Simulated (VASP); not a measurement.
**InSi$_{7}$O$_{16}$ (charge −1): efg calculation (part 1 of 3)**

System: InSi$_{7}$O$_{16}$ (defect cell, 24 atoms in the cell, total charge −1).
Method: Kohn-Sham DFT of a periodic cell, PBE, VASP PAW PBE potentials, recommended, no spin polarisation (VASP 6.6.1).

The structure derives from an entry of the Crystallography Open Database. It belongs to a series of runs on one base structure; here: In on a Si site, charge -1, host positions.

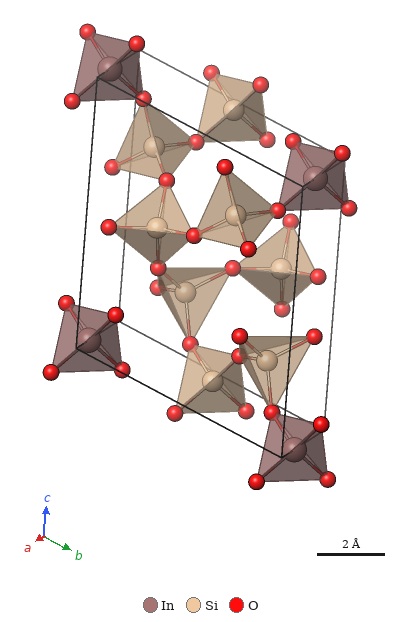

The input geometry (polyhedral view of the reduced cell, seen slightly off an axis; polyhedra are completed across the faces of the cell).

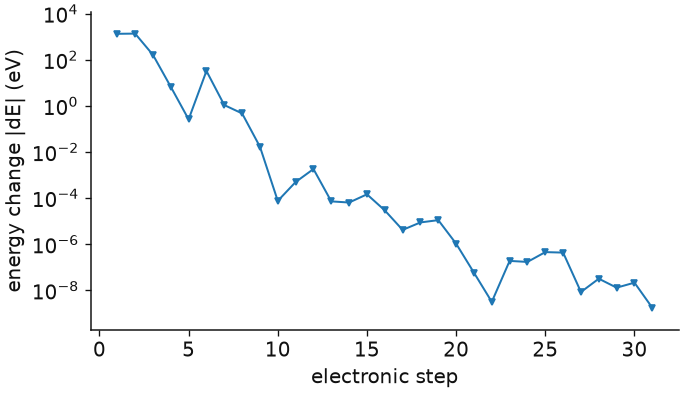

Convergence of the self-consistent field: energy change |dE| against the electronic step. It takes 31 electronic steps. The density is held fixed in the first few steps, and dE rises again when its update begins.

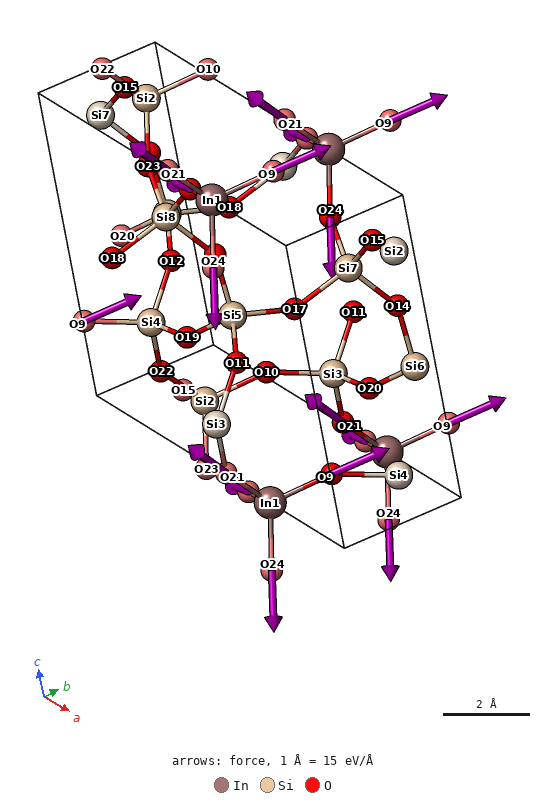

Forces on the atoms as pink arrows (ball-and-stick view of the reduced cell, seen slightly off an axis; neighbours outside the cell are drawn fainter; atoms are numbered from 1 in the order of the input); the smallest are left out. The largest act on O9, O24 (22.45 eV/Å); O16, O21 (21.82 eV/Å). The geometry is not a stationary point of this energy.

The input that produced these results follows, with the program's output.

### INCAR
```
SYSTEM = InSi7O16
PREC     = Accurate       ! precision mode
ENCUT    = 520            ! plane-wave cutoff, eV
EDIFF    = 1E-8           ! SCF threshold, eV
ISMEAR   = -1             ! smearing method
SIGMA    = 0.01           ! smearing width, eV
LREAL    = Auto         
LASPH    = .TRUE.         ! aspherical terms in the spheres
NELM     = 100            ! most SCF steps
ALGO     = Fast           ! electronic algorithm
ISIF     = 2              ! what is computed and relaxed
LWAVE    = .FALSE.        ! write WAVECAR
LCHARG   = .FALSE.        ! write CHGCAR
GGA      = PE             ! functional
LEFG     = .TRUE.       
NELECT   = 138.0        
NBANDS   = 86             ! bands
```

### KPOINTS
```
Automatic mesh
0
G
  3 3 3
  0 0 0
```

### POSCAR
```
InSi7O16
1.0
    0.0000000000      4.9820000000      6.9630000000
    4.9820000000      0.0000000000      6.9630000000
    4.9820000000      4.9820000000      0.0000000000
In Si O
1 7 16
Direct
    0.0000000000      0.0000000000      0.2989700000
    0.5000000000      0.5000000000      0.7989700000
    0.4239700000      0.8260300000      0.3750000000
    0.9239700000      0.3260300000      0.8750000000
    0.2500000000      0.2500000000      0.4510300000
    0.7500000000      0.7500000000      0.9510300000
    0.0760300000      0.6739700000      0.1250000000
    0.5760300000      0.1739700000      0.6250000000
    0.0208550000      0.1572750000      0.0826150000
    0.5208550000      0.6572750000      0.5826150000
    0.3857450000      0.0423850000      0.3541450000
    0.8857450000      0.5423850000      0.8541450000
    0.4072750000      0.2708550000      0.4892550000
    0.9072750000      0.7708550000      0.9892550000
    0.2923850000      0.6357450000      0.9677250000
    0.7923850000      0.1357450000      0.4677250000
    0.1142550000      0.4576150000      0.2822750000
    0.6142550000      0.9576150000      0.7822750000
    0.0927250000      0.2291450000      0.6673850000
    0.5927250000      0.7291450000      0.1673850000
    0.2076150000      0.8642550000      0.3958550000
    0.7076150000      0.3642550000      0.8958550000
    0.4791450000      0.3427250000      0.7607450000
    0.9791450000      0.8427250000      0.2607450000
```

Launch command:
```bash
cat potpaw_PBE.64/In_d/POTCAR potpaw_PBE.64/Si/POTCAR potpaw_PBE.64/O/POTCAR > POTCAR
mpirun -np 1 vasp_std > vasp.out
```

### OSZICAR
```
N       E                     dE             d eps       ncg     rms          rms(c)
DAV:   1     0.133134196263E+04    0.13313E+04   -0.69090E+04  1720   0.157E+03
DAV:   2    -0.279261561248E+02   -0.13593E+04   -0.13018E+04  2040   0.397E+02
DAV:   3    -0.190484083889E+03   -0.16256E+03   -0.16104E+03  1906   0.162E+02
DAV:   4    -0.197175882708E+03   -0.66918E+01   -0.66517E+01  2160   0.365E+01
DAV:   5    -0.197434864275E+03   -0.25898E+00   -0.25852E+00  2288   0.661E+00    0.532E+01
RMM:   6    -0.164958476640E+03    0.32476E+02   -0.11228E+02  2043   0.343E+01    0.285E+01
RMM:   7    -0.166037216293E+03   -0.10787E+01   -0.25956E+01  2684   0.166E+01    0.102E+01
RMM:   8    -0.165569239140E+03    0.46798E+00   -0.33084E+00  2169   0.759E+00    0.332E+00
RMM:   9    -0.165552436964E+03    0.16802E-01   -0.43872E-01  2307   0.362E+00    0.114E+00
RMM:  10    -0.165552511994E+03   -0.75030E-04   -0.37956E-01  2485   0.211E+00    0.118E+00
RMM:  11    -0.165552018164E+03    0.49383E-03   -0.55799E-02  2467   0.883E-01    0.103E+00
RMM:  12    -0.165550209495E+03    0.18087E-02   -0.18575E-02  2306   0.485E-01    0.216E-01
RMM:  13    -0.165550280986E+03   -0.71490E-04   -0.45902E-03  2618   0.253E-01    0.384E-01
RMM:  14    -0.165550344786E+03   -0.63800E-04   -0.98085E-04  2767   0.108E-01    0.281E-01
RMM:  15    -0.165550200038E+03    0.14475E-03   -0.16985E-03  2275   0.121E-01    0.117E-01
RMM:  16    -0.165550170938E+03    0.29100E-04   -0.16987E-04  2261   0.616E-02    0.114E-02
RMM:  17    -0.165550175078E+03   -0.41400E-05   -0.42626E-05  2571   0.259E-02    0.428E-02
RMM:  18    -0.165550183818E+03   -0.87396E-05   -0.23029E-05  2427   0.145E-02    0.876E-02
RMM:  19    -0.165550172841E+03    0.10977E-04   -0.18085E-05  2261   0.136E-02    0.347E-02
RMM:  20    -0.165550171793E+03    0.10477E-05   -0.81770E-06  2599   0.944E-03    0.272E-02
RMM:  21    -0.165550171851E+03   -0.57582E-07   -0.71611E-07  2627   0.327E-03    0.271E-02
RMM:  22    -0.165550171854E+03   -0.31287E-08   -0.13510E-07  2148   0.126E-03    0.288E-02
RMM:  23    -0.165550172041E+03   -0.18708E-06   -0.10832E-07  1994   0.113E-03    0.214E-02
RMM:  24    -0.165550172210E+03   -0.16907E-06   -0.36047E-07  2331   0.191E-03    0.872E-03
RMM:  25    -0.165550171760E+03    0.45011E-06   -0.28391E-07  2346   0.198E-03    0.759E-03
RMM:  26    -0.165550171331E+03    0.42909E-06   -0.14739E-06  2946   0.361E-03    0.364E-03
RMM:  27    -0.165550171339E+03   -0.83746E-08   -0.10086E-07  1877   0.122E-03    0.211E-03
RMM:  28    -0.165550171307E+03    0.31629E-07   -0.10086E-07  2002   0.965E-04    0.576E-04
RMM:  29    -0.165550171295E+03    0.12915E-07   -0.11316E-08  1367   0.504E-04    0.290E-04
RMM:  30    -0.165550171273E+03    0.21289E-07   -0.30596E-08  1482   0.640E-04    0.404E-04
RMM:  31    -0.165550171275E+03   -0.17390E-08   -0.75207E-09  1323   0.560E-04
   1 F= -.16555017E+03 E0= -.16555017E+03  d E =-.858838E-14
```

### Parts of OUTCAR
```
SYSTEM = InSi7O16
   PREC = Accurate
   ENCUT = 520
   EDIFF = 1E-8
   ISMEAR = -1
   LREAL = Auto
   LASPH = .TRUE.
   NELM = 100
   ISIF = 2
   GGA = PE
   NELECT = 138.0

 ion  position               nearest neighbor table
   1  0.000  0.000  0.299-  24 1.60   9 1.60  21 1.61  16 1.61   3 3.08   4 3.08   7 3.08   8 3.08

   2  0.500  0.500  0.799-  23 1.60  10 1.60  22 1.61  15 1.61   3 3.08   4 3.08   7 3.08   8 3.08

   3  0.424  0.826  0.375-  11 1.60  21 1.60  20 1.61  10 1.61   1 3.08   2 3.08   5 3.08   6 3.08

   4  0.924  0.326  0.875-  12 1.60  22 1.60  19 1.61   9 1.61   1 3.08   2 3.08   5 3.08   6 3.08

   5  0.250  0.250  0.451-  13 1.60  19 1.60  11 1.61  17 1.61   3 3.08   4 3.08   7 3.08   8 3.08

   6  0.750  0.750  0.951-  14 1.60  20 1.60  12 1.61  18 1.61   3 3.08   4 3.08   7 3.08   8 3.08

   7  0.076  0.674  0.125-  15 1.60  17 1.60  14 1.61  24 1.61   1 3.08   2 3.08   5 3.08   6 3.08

   8  0.576  0.174  0.625-  16 1.60  18 1.60  13 1.61  23 1.61   1 3.08   2 3.08   5 3.08   6 3.08

   9  0.021  0.157  0.083-   1 1.60   4 1.61
  10  0.521  0.657  0.583-   2 1.60   3 1.61
  11  0.386  0.042  0.354-   3 1.60   5 1.61
  12  0.886  0.542  0.854-   4 1.60   6 1.61
  13  0.407  0.271  0.489-   5 1.60   8 1.61
  14  0.907  0.771  0.989-   6 1.60   7 1.61
  15  0.292  0.636  0.968-   7 1.60   2 1.61
  16  0.792  0.136  0.468-   8 1.60   1 1.61
  17  0.114  0.458  0.282-   7 1.60   5 1.61
  18  0.614  0.958  0.782-   8 1.60   6 1.61
  19  0.093  0.229  0.667-   5 1.60   4 1.61
  20  0.593  0.729  0.167-   6 1.60   3 1.61
  21  0.208  0.864  0.396-   3 1.60   1 1.61
  22  0.708  0.364  0.896-   4 1.60   2 1.61
  23  0.479  0.343  0.761-   2 1.60   8 1.61
  24  0.979  0.843  0.261-   1 1.60   7 1.61

  LATTYP: Found a body centered tetragonal cell.
 ALAT       =     7.0456119677
 C/A-ratio  =     1.9765493847

  Lattice vectors:

 A1 = (  -4.9820000000,   0.0000000000,   6.9630000000)
 A2 = (   4.9820000000,   0.0000000000,   6.9630000000)
 A3 = (   0.0000000000,   4.9820000000,  -6.9630000000)

Analysis of symmetry for initial positions (statically):
=====================================================================
 Subroutine PRICEL returns:
 Original cell was already a primitive cell.

 Routine SETGRP: Setting up the symmetry group for a
 body centered tetragonal supercell.

 Subroutine GETGRP returns: Found  2 space group operations
 (whereof  2 operations were pure point group operations)
 out of a pool of 16 trial point group operations.

The static configuration has the point symmetry C_2 .

Analysis of symmetry for dynamics (positions and initial velocities):
=====================================================================
 Subroutine PRICEL returns:
 Original cell was already a primitive cell.

 Routine SETGRP: Setting up the symmetry group for a
 body centered tetragonal supercell.

 Subroutine GETGRP returns: Found  2 space group operations
 (whereof  2 operations were pure point group operations)
 out of a pool of 16 trial point group operations.

The dynamic configuration has the point symmetry C_2 .

 Subroutine INISYM returns: Found  2 space group operations
 (whereof  2 operations are pure point group operations),
 and found     1 'primitive' translations

----------------------------------------------------------------------------------------

                                     Primitive cell

  volume of cell :     345.6478

  direct lattice vectors                    reciprocal lattice vectors
     0.000000000  4.982000000  6.963000000    -0.100361301  0.100361301  0.071808129
     4.982000000  0.000000000  6.963000000     0.100361301 -0.100361301  0.071808129
     4.982000000  4.982000000  0.000000000     0.100361301  0.100361301 -0.071808129

  length of vectors
     8.561757588  8.561757588  7.045611968     0.159063474  0.159063474  0.159063474

  position of ions in fractional coordinates (direct lattice)
     0.000000000  0.000000000  0.298970000
     0.500000000  0.500000000  0.798970000
     0.423970000  0.826030000  0.375000000
     0.923970000  0.326030000  0.875000000
     0.250000000  0.250000000  0.451030000
     0.750000000  0.750000000  0.951030000
     0.076030000  0.673970000  0.125000000
     0.576030000  0.173970000  0.625000000
     0.020855000  0.157275000  0.082615000
     0.520855000  0.657275000  0.582615000
     0.385745000  0.042385000  0.354145000
     0.885745000  0.542385000  0.854145000
     0.407275000  0.270855000  0.489255000
     0.907275000  0.770855000  0.989255000
     0.292385000  0.635745000  0.967725000
     0.792385000  0.135745000  0.467725000
     0.114255000  0.457615000  0.282275000
     0.614255000  0.957615000  0.782275000
     0.092725000  0.229145000  0.667385000
     0.592725000  0.729145000  0.167385000
     0.207615000  0.864255000  0.395855000
     0.707615000  0.364255000  0.895855000
     0.479145000  0.342725000  0.760745000
     0.979145000  0.842725000  0.260745000

  ion indices of the primitive-cell ions
   primitive index   ion index
                 1           1
                 2           2
                 3           3
                 4           4
                 5           5
                 6           6
                 7           7
                 8           8
                 9           9
                10          10
                11          11
                12          12
                13          13
                14          14
                15          15
                16          16
                17          17
                18          18
                19          19
                20          20
                21          21
                22          22
                23          23
                24          24

----------------------------------------------------------------------------------------

 KPOINTS: Automatic mesh

Automatic generation of k-mesh.
 Grid dimensions read from file:
 generate k-points for:    3    3    3

 Generating k-lattice:

  Cartesian coordinates                     Fractional coordinates (reciprocal lattice)
    -0.033453767  0.033453767  0.023936043     0.333333333  0.000000000  0.000000000
     0.033453767 -0.033453767  0.023936043     0.000000000  0.333333333  0.000000000
     0.033453767  0.033453767 -0.023936043     0.000000000  0.000000000  0.333333333

  Length of vectors
     0.053021158  0.053021158  0.053021158

  Shift w.r.t. Gamma in fractional coordinates (k-lattice)
     0.000000000  0.000000000  0.000000000

 Subroutine IBZKPT returns following result:
 ===========================================

 Found     10 irreducible k-points:

 Following reciprocal coordinates:
            Coordinates               Weight
  0.000000  0.000000  0.000000      1.000000
  0.333333  0.000000  0.000000      2.000000
  0.000000  0.000000 -0.333333      4.000000
  0.000000  0.333333  0.000000      2.000000
  0.333333  0.333333  0.000000      2.000000
 -0.333333  0.333333  0.000000      2.000000
  0.333333  0.333333 -0.333333      2.000000
  0.333333  0.000000  0.333333      4.000000
 -0.333333  0.000000  0.333333      4.000000
  0.000000 -0.333333  0.333333      4.000000
```

Timing: the VASP run behind this (24 atoms in its input) took 11 min (wall time) on one MPI rank of AMD EPYC 9R45 (Zen 5). The machine was shared, so the time is rough.
